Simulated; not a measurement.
# Refractive index and extinction of MgO

Periclase (MgO), cubic, space group Fm3̄m (No. 225); a = 4.217 Å. The response was computed with PBE, for independent particles, on a mesh of 12 × 12 × 12 k-points, with Gaussian lines of 0.17 eV full width. The curves follow from the dielectric function.

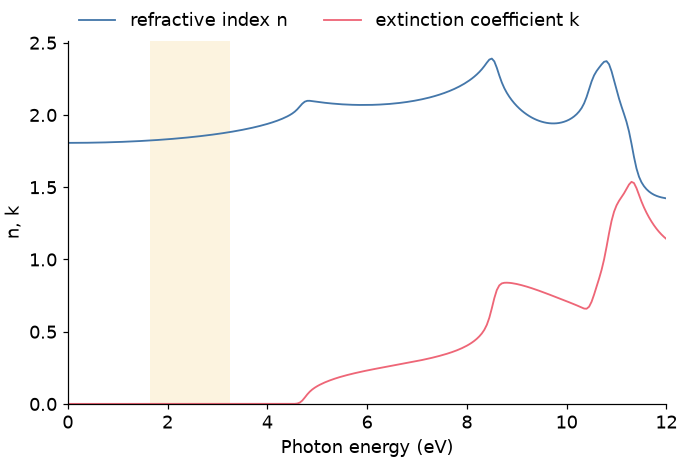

Far below the gap n is 1.81, and at 3 eV it has grown to 1.87. The smallest vertical gap on the mesh is 4.71 eV. Visible light is shaded. All of it lies below the calculated gap, so a perfect crystal would be colourless at this level.

Small bumps, above all near the onset, can be left over from the k-mesh. Excitons, which would raise the index near the gap, are left out. Local fields are left out too. PBE as a rule gives too small a gap, and with it too large a refractive index.

Run time: 4 s on 4 threads of Arm Neoverse V1, shared host (SCF and optical response, PBE, MgO, 2 atoms, k-mesh 9×9×9, cutoff 420 eV, dense mesh 12×12×12).
